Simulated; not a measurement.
# Exchange in EuCuAs, computed in two ways

EuCuAs, hexagonal, space group P6₃/mmc (No. 194), a = 4.199 Å and c = 8.334 Å. Both sets of couplings belong to the same ferromagnetic state, calculated with the PBEsol+U functional (a plane-wave cutoff of 420 eV and 10 × 10 × 4 k-points), with U = 6 eV on Eu f. One comes from small turns of the moments, whose directions were held while everything else could respond; the other from the magnetic force theorem: the moments turn rigidly by small angles and nothing else responds. Energies follow E = −Σ J(ij) e(i)·e(j) with each pair counted twice, so J > 0 favours parallel moments.

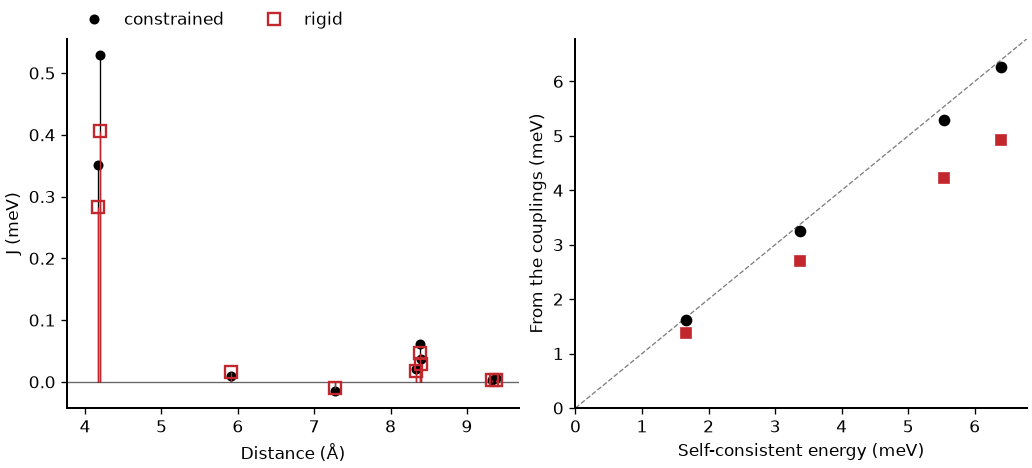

At 4.20 Å, where coupling is strongest, J is 0.53 meV with constrained and 0.41 meV with rigid moments. The second plot sets the energies of four other collinear orders, as the couplings predict them, against self-consistent runs (all per magnetic atom and from this state). The constrained set is off by 0.25 meV at most, the rigid one by 1.48 meV, and the constrained set is closer for every order. Rigid moments are the cheaper approximation; they can miss the size of a coupling and at times its sign. The real crystal takes a spiral order below about 14.5 K (arXiv:2305.00295); these couplings favour a collinear order instead. The cell is a computed one from the Materials Project, not a measured one.

Measured cost of the runs behind these results (PBEsol+U, spin-polarised, EuCuAs, cutoff 420 eV), all on 4 threads of Arm Neoverse V1, shared host:

| run | atoms | k-mesh | runs | wall time |
| --- | --- | --- | --- | --- |
| SCF | 6 | 10×10×4 | 1 | 50 s |
| SCF | 12 | 10×5×4 | 2 | 5.3 to 5.5 min each |
| SCF | 12 | 10×10×2 | 1 | 3.9 min |
| SCF, exchange couplings and bands, from a saved state | 6 | 10×10×4 | 2 | 1.7 to 25 min each |

Each time is that of one step. Some steps read the files of earlier runs, which need not all be listed here.
